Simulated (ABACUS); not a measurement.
**MnSe: band-structure run (part 1 of 2)**

System: MnSe (Fm-3m, 2 atoms in the cell).
Method: Kohn-Sham DFT of a periodic cell, PBE, GBRV ultrasoft 1.5 PBE, spin-polarised (ABACUS 3.10.1).

The structure derives from a Materials Project entry. It belongs to a series of runs on one base structure; here: bands on the converged density.

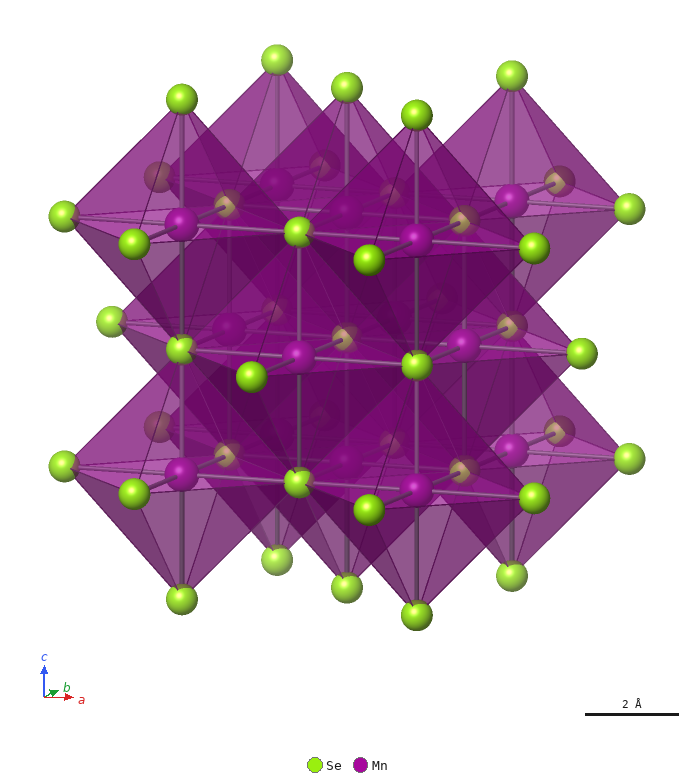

Fig. 1: The structure as given in the input (polyhedral view of the cell 4 times as large as that of the calculation, set on its symmetry axes, seen slightly off an axis; polyhedra are completed across the faces of the cell).

## The input
```
INPUT_PARAMETERS
suffix              MnSe
calculation         nscf
basis_type          pw
pseudo_dir          ./
symmetry            -1
dft_functional      pbe
ecutwfc             40.0
pseudo_rcut         10
nspin               2
nbands              23
ks_solver           dav
smearing_method     fd
smearing_sigma      0.00367493
scf_thr             1e-08
scf_nmax            100
mixing_type         broyden
mixing_beta         0.4
ecutrho             320.0
init_chg            file
pw_diag_thr         1e-07
out_band            1
kpar                4
```

## File STRU
```
ATOMIC_SPECIES
Se 78.9710 se_pbe_v1.uspp.F.UPF
Mn 54.9380 mn_pbe_v1.5.uspp.F.UPF

LATTICE_CONSTANT
7.3073296697

LATTICE_VECTORS
0.0000000000 0.7071067812 0.7071067812
0.7071067812 0.0000000000 0.7071067812
0.7071067812 0.7071067812 0.0000000000

ATOMIC_POSITIONS
Cartesian

Se
0.0
1
0.7071067812 0.7071067812 0.7071067812 1 1 1 mag 0

Mn
0.0
1
0.0000000000 0.0000000000 0.0000000000 1 1 1 mag 4
```

## File KPT
```
K_POINTS
12
Line
0.00000000 0.00000000 0.00000000 10 // G
0.50000000 0.00000000 0.50000000 10 // X
0.50000000 0.25000000 0.75000000 10 // W
0.37500000 0.37500000 0.75000000 10 // K
0.00000000 0.00000000 0.00000000 10 // G
0.50000000 0.50000000 0.50000000 10 // L
0.62500000 0.25000000 0.62500000 10 // U
0.50000000 0.25000000 0.75000000 10 // W
0.50000000 0.50000000 0.50000000 10 // L
0.37500000 0.37500000 0.75000000 1 // K
0.62500000 0.25000000 0.62500000 10 // U
0.50000000 0.00000000 0.50000000 1 // X
```

Run on 4 threads of Intel Xeon (Sapphire Rapids), 16 GiB of memory available, shared host.

Run as:
```bash
OMP_NUM_THREADS=1 mpirun -np 4 abacus > log
```

## Log
```
ABACUS v3.10.1

               Atomic-orbital Based Ab-initio Computation at UStc

 ------------------------------------------------------------------------------------

 READING GENERAL INFORMATION
                           global_out_dir = OUT.MnSe/
                           global_in_card = INPUT
                               pseudo_dir = ./
                              orbital_dir =
                                    DSIZE = 4
                                    GSIZE = 1

 READING UNITCELL INFORMATION
                                    ntype = 2
                  lattice constant (Bohr) = 7.30733
              lattice constant (Angstrom) = 3.86687

 READING ATOM TYPE 1
                               atom label = Se
                      L=0, number of zeta = 1
                      L=1, number of zeta = 1
                      L=2, number of zeta = 1
             number of atom for this type = 1
               magnetization of element 1 = 0

 READING ATOM TYPE 2
                               atom label = Mn
                      L=0, number of zeta = 1
                      L=1, number of zeta = 1
                      L=2, number of zeta = 1
             number of atom for this type = 1
               magnetization of element 2 = 4

                        TOTAL ATOM NUMBER = 2
CARTESIAN COORDINATES ( UNIT =       7.307329669700 Bohr ).
    atom                   x                   y                   z     mag                  vx                  vy                  vz
tauc_Se1            0.7071067812        0.7071067812        0.7071067812  0.0000        0.0000000000        0.0000000000        0.0000000000
tauc_Mn1            0.0000000000        0.0000000000        0.0000000000  4.0000        0.0000000000        0.0000000000        0.0000000000

                          Volume (Bohr^3) = 275.906
                             Volume (A^3) = 40.885

 Lattice vectors: (Cartesian coordinate: in unit of a_0)
                   +0           +0.707107           +0.707107
            +0.707107                  +0           +0.707107
            +0.707107           +0.707107                  +0
 Reciprocal vectors: (Cartesian coordinate: in unit of 2 pi/a_0)
            -0.707107           +0.707107           +0.707107
            +0.707107           -0.707107           +0.707107
            +0.707107           +0.707107           -0.707107
 The esolver type has been set to : ksdft_pw

                PAO radial cut off (Bohr) = 10

 Read in pseudopotential file is se_pbe_v1.uspp.F.UPF
                     pseudopotential type = US
          exchange-correlation functional = PBE
                 nonlocal core correction = 1
                        valence electrons = 6
                                     lmax = 2
                           number of zeta = 2
                     number of projectors = 6
                           L of projector = 0
                           L of projector = 0
                           L of projector = 1
                           L of projector = 1
                           L of projector = 2
                           L of projector = 2
                PAO radial cut off (Bohr) = 10

 Read in pseudopotential file is mn_pbe_v1.5.uspp.F.UPF
                     pseudopotential type = US
          exchange-correlation functional = PBE
                 nonlocal core correction = 1
                        valence electrons = 15
                                     lmax = 2
                           number of zeta = 5
                     number of projectors = 6
                           L of projector = 0
                           L of projector = 0
                           L of projector = 1
                           L of projector = 1
                           L of projector = 2
                           L of projector = 2
     initial pseudo atomic orbital number = 17
 The readin total magnetization is 4

 SETUP THE ELECTRONS NUMBER
            electron number of element Se = 6
      total electron number of element Se = 6
            electron number of element Mn = 15
      total electron number of element Mn = 15
            AUTOSET number of electrons:  = 21
                           occupied bands = 11
                                   NBANDS = 23
                                   NLOCAL = 18

%%%%%%%%%%%%%%%%%%%%%%%%%%%%%%%%%%%%%%%%%%%%%%%%%%%%%%%%%%%%%%%%%%%%%%%%%%%%%%%%%%%%%%%%%%%%%%%%%%%%%%%%%%
 Warning: the number of valence electrons in pseudopotential > 7 for Mn: [Ar] 3d5 4s2
 Pseudopotentials with additional electrons can yield (more) accurate outcomes, but may be less efficient.
 If you're confident that your chosen pseudopotential is appropriate, you can safely ignore this warning.
%%%%%%%%%%%%%%%%%%%%%%%%%%%%%%%%%%%%%%%%%%%%%%%%%%%%%%%%%%%%%%%%%%%%%%%%%%%%%%%%%%%%%%%%%%%%%%%%%%%%%%%%%%

 SETUP THE PLANE WAVE BASIS
 energy cutoff for charge/potential (unit:Ry) = 160
            fft grid for charge/potential = [ 30, 30, 30 ]
                        fft grid division = [ 1, 1, 1 ]
        big fft grid for charge/potential = [ 45, 45, 45 ]
                                     nbxx = 91125
                                     nrxx = 27000

 SETUP PLANE WAVES FOR CHARGE/POTENTIAL
                    number of plane waves = 9409
                         number of sticks = 583

 PARALLEL PW FOR CHARGE/POTENTIAL
     PROC   COLUMNS(POT)             PW
        1            583           9409
 --------------- sum -------------------
        1            583           9409
                            number of |g| = 147
                                  max |g| = 216
                                  min |g| = 0

 energy cutoff for dense charge/potential (unit:Ry) = 320
      fft grid for dense charge/potential = [ 45, 45, 45 ]
                                     nrxx = 91125

 SETUP PLANE WAVES FOR dense CHARGE/POTENTIAL
                    number of plane waves = 26565
                         number of sticks = 1165

 PARALLEL PW FOR dense CHARGE/POTENTIAL
     PROC   COLUMNS(POT)             PW
        1           1165          26565
 --------------- sum -------------------
        1           1165          26565
                            number of |g| = 291
                                  max |g| = 432
                                  min |g| = 0

----------- Double Check Mixing Parameters Begin ------------
mixing_type: broyden
mixing_beta: 0.4
mixing_gg0: 1
mixing_gg0_min: 0.1
mixing_beta_mag: 1.6
mixing_gg0_mag: 0
mixing_ndim: 8
----------- Double Check Mixing Parameters End ------------

 SETUP K-POINTS
                                    nspin = 2
                                   nkstot = 102
K-POINTS DIRECT COORDINATES
 KPOINTS    DIRECT_X    DIRECT_Y    DIRECT_Z  WEIGHT
       1  0.00000000  0.00000000  0.00000000  1.0000
       2  0.05000000  0.00000000  0.05000000  1.0000
       3  0.10000000  0.00000000  0.10000000  1.0000
       4  0.15000000  0.00000000  0.15000000  1.0000
       5  0.20000000  0.00000000  0.20000000  1.0000
       6  0.25000000  0.00000000  0.25000000  1.0000
       7  0.30000000  0.00000000  0.30000000  1.0000
       8  0.35000000  0.00000000  0.35000000  1.0000
       9  0.40000000  0.00000000  0.40000000  1.0000
      10  0.45000000  0.00000000  0.45000000  1.0000
      11  0.50000000  0.00000000  0.50000000  1.0000
      12  0.50000000  0.02500000  0.52500000  1.0000
      13  0.50000000  0.05000000  0.55000000  1.0000
      14  0.50000000  0.07500000  0.57500000  1.0000
      15  0.50000000  0.10000000  0.60000000  1.0000
      16  0.50000000  0.12500000  0.62500000  1.0000
      17  0.50000000  0.15000000  0.65000000  1.0000
      18  0.50000000  0.17500000  0.67500000  1.0000
      19  0.50000000  0.20000000  0.70000000  1.0000
      20  0.50000000  0.22500000  0.72500000  1.0000
      21  0.50000000  0.25000000  0.75000000  1.0000
      22  0.48750000  0.26250000  0.75000000  1.0000
      23  0.47500000  0.27500000  0.75000000  1.0000
      24  0.46250000  0.28750000  0.75000000  1.0000
      25  0.45000000  0.30000000  0.75000000  1.0000
      26  0.43750000  0.31250000  0.75000000  1.0000
      27  0.42500000  0.32500000  0.75000000  1.0000
      28  0.41250000  0.33750000  0.75000000  1.0000
      29  0.40000000  0.35000000  0.75000000  1.0000
      30  0.38750000  0.36250000  0.75000000  1.0000
[... 72 further k points ...]

           k-point number in this process = 26
       minimum distributed K point number = 25
                             nks(nspin=2) = 52
                          nkstot(nspin=2) = 204

[... K-POINTS CARTESIAN COORDINATES: 52 rows ...]

[... K-POINTS DIRECT COORDINATES: 52 rows ...]

 SETUP PLANE WAVES FOR WAVE FUNCTIONS
     energy cutoff for wavefunc (unit:Ry) = 40
              fft grid for wave functions = [ 30, 30, 30 ]
                    number of plane waves = 1639
                         number of sticks = 187

 PARALLEL PW FOR WAVE FUNCTIONS
     PROC   COLUMNS(POT)             PW
        1            187           1639
 --------------- sum -------------------
        1            187           1639

 SETUP NONLOCAL PSEUDOPOTENTIALS IN PLANE WAVE BASIS
 Se non-local projectors:
 projector 1 L=0
 projector 2 L=0
 projector 3 L=1
 projector 4 L=1
 projector 5 L=2
 projector 6 L=2
 Mn non-local projectors:
 projector 1 L=0
 projector 2 L=0
 projector 3 L=1
 projector 4 L=1
 projector 5 L=2
 projector 6 L=2
      TOTAL NUMBER OF NONLOCAL PROJECTORS = 36

 Init Non-Local PseudoPotential table :
 Init Non-Local-Pseudopotential done.

                                     npwx = 1243

 Make real space PAO into reciprocal space.
       max mesh points in Pseudopotential = 699
     dq(describe PAO in reciprocal space) = 0.01
                                    max q = 763

 number of pseudo atomic orbitals for Se is 2
WARNING: norm of atomic wavefunction # 2 of atomic type Se is 0.999991, renormalized

 number of pseudo atomic orbitals for Mn is 5
WARNING: norm of atomic wavefunction # 3 of atomic type Mn is 0.999972, renormalized
WARNING: norm of atomic wavefunction # 5 of atomic type Mn is 0.998665, renormalized

 -------------------------------------------
 NONSELF-CONSISTENT
 -------------------------------------------
                                 init_chg = file
 try to read charge from file
 Read in the charge density: OUT.MnSe//MnSe-CHARGE-DENSITY.restart
```
